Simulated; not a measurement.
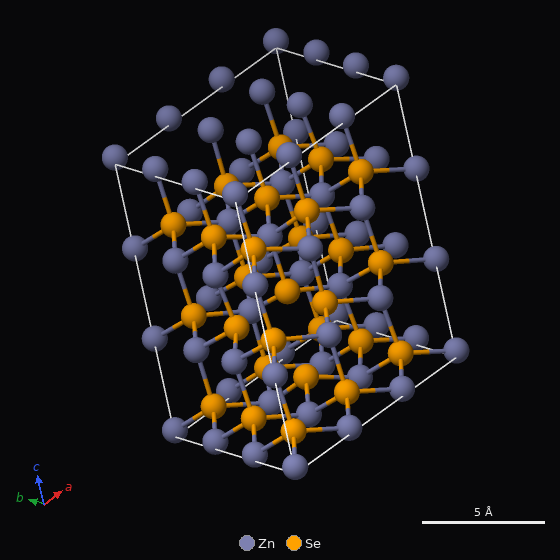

Crystal structure, ball-and-stick style, seen slightly off an axis. One supercell is framed, with atoms on its boundary repeated. The host is ZnSe, in a cell of 54 sites, and the cell carries a charge of -2.

> Spot the defect.

A zinc vacancy. Around the empty site lie four Se at about 2.3 Å.

The calculation used DFT PBE, scalar-relativistic, plane waves, PAW, with a kinetic-energy cutoff of 420 eV, k-points on a 2×2×2 grid, Gaussian smearing of 0.01 eV, collinear spins.

> Does the cell have a net magnetic moment?

No net moment in this solution.

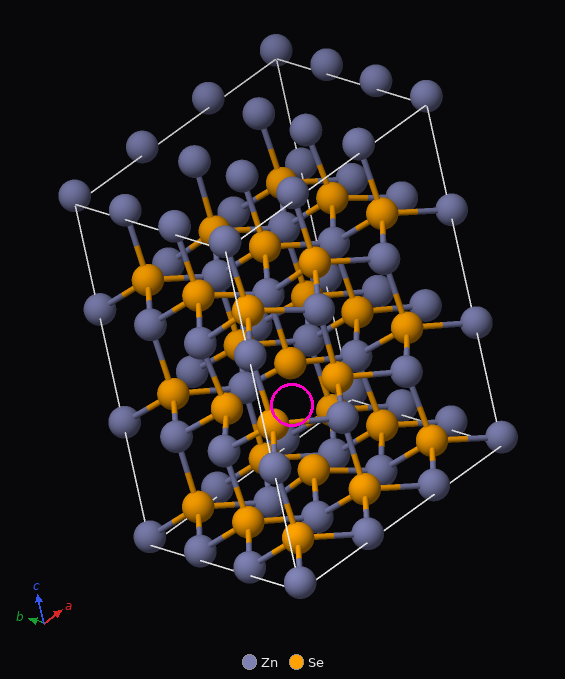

The same cell with a ring at the defect's site.

The atoms were relaxed in the host's cell with DFT PBE, scalar-relativistic, plane waves, PAW.

Timing: the PBE relaxation behind this (53 atoms in its input) took 5.3 min on 8 threads of Intel Xeon Platinum 8259CL (Skylake/Cascade Lake), with a peak memory of 16 GiB. The machine was shared, so the time is rough. The program was a development build.
